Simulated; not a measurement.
# SiSn4H: the cost of one run

Program: an electronic-structure code. Level of theory: DFT PBEsol, scalar-relativistic, plane waves, PAW. These are calculated values, not measurements.

6 further runs of the same task are left out: 1 that didn't finish, 5 set aside as unsound or not needed. Runs told in other sessions of the task aren't counted.

## 1. The system as given

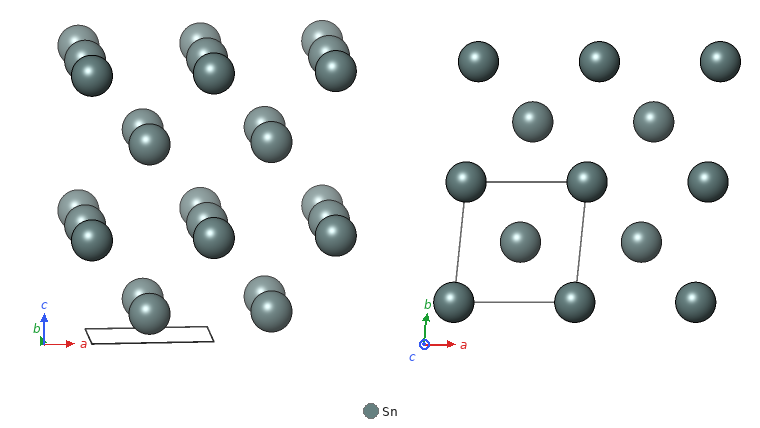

Start, viewed from the side (left, normal up) and from above (right); tin teal; 2×2 surface cells, with atoms on the cell's edges repeated; the outline under the slab is one cell, and the vacuum is left out.

Coordinates:

```cif
data_structure
_symmetry_space_group_name_H-M 'P 1'
_symmetry_Int_Tables_number 1
_cell_length_a 3.4135
_cell_length_b 3.4135
_cell_length_c 23.8617
_cell_angle_alpha 90.000
_cell_angle_beta 90.000
_cell_angle_gamma 84.143
_cell_volume 276.59
loop_
_atom_site_label
_atom_site_type_symbol
_atom_site_fract_x
_atom_site_fract_y
_atom_site_fract_z
_atom_site_occupancy
Sn1 Sn 0.50000 0.50000 0.35622 1
Sn2 Sn 0.00000 0.00000 0.45207 1
Sn3 Sn 0.50000 0.50000 0.55400 1
Sn4 Sn 0.00000 0.00000 0.64422 1
```

Planes are indexed in the bulk's conventional cell (I4/mmm (No. 139)), a = 3.235 Å, b = 3.235 Å, c = 5.068 Å, α = 90.00°, β = 90.00°, γ = 90.00°.

It is a (110) slab, 6.9 Å thick as cut, with 17 Å of vacuum; its outer planes are Sn (top) and Sn (bottom). An earlier relaxation, lower half held, gave -23798.3574 eV, work function 4.20 eV (top face), 4.15 eV (bottom face).

## 2. SiH put at a top (Sn) site

Contents of input.yaml:

```yaml
crystal:
  lattice:
    - [3.4135078666, 0.0, 0.0]
    - [0.3483379104, 3.3956879502, 0.0]
    - [0.0, 0.0, 27.2917357796]
  atoms:
    - { symbol: Sn, position: [0.5, 0.5, 0.311449593] }
    - { symbol: Sn, position: [0.0, 0.0, 0.3952568406] }
    - { symbol: Sn, position: [0.5, 0.5, 0.4843719675] }
    - { symbol: Sn, position: [0.0, 0.0, 0.563258936] }
    - { symbol: Si, position: [0.0, 0.0, 0.6548617575] }
    - { symbol: H, position: [-0.0586151227, 0.1403523352, 0.7072585713] }
basis:
  ecutwfc: 420
kpoints:
  mp_grid: { grid: [9, 9, 1] }
hamiltonian:
  xc: pbesol
scf:
  occupations: { method: gaussian, width: 0.1 }
output:
  forces: true
  eigenvalues: true
  write_density: true
  write_potential: true
  elf: true
  volumetric_format: npy
relax:
  adjacent_minimum: "off"
  f_tol: 0.03
  max_steps: 70
  constraints: [{ sites: [0, 1] }]
efield:
  axis: 3
  dipole_correction: true
  ramp_width: 0.04
```

On the command line:

```console
$ dft run input.yaml --threads 2 --pin off --max-ram 5120MiB --backend cpu --events-out ev --progress --plain --runs-dir out
```

Q: Estimate wall time and peak memory on 2 threads of Arm Neoverse V2, shared host.

About 8.8 min, with a peak of 0.76 GiB.
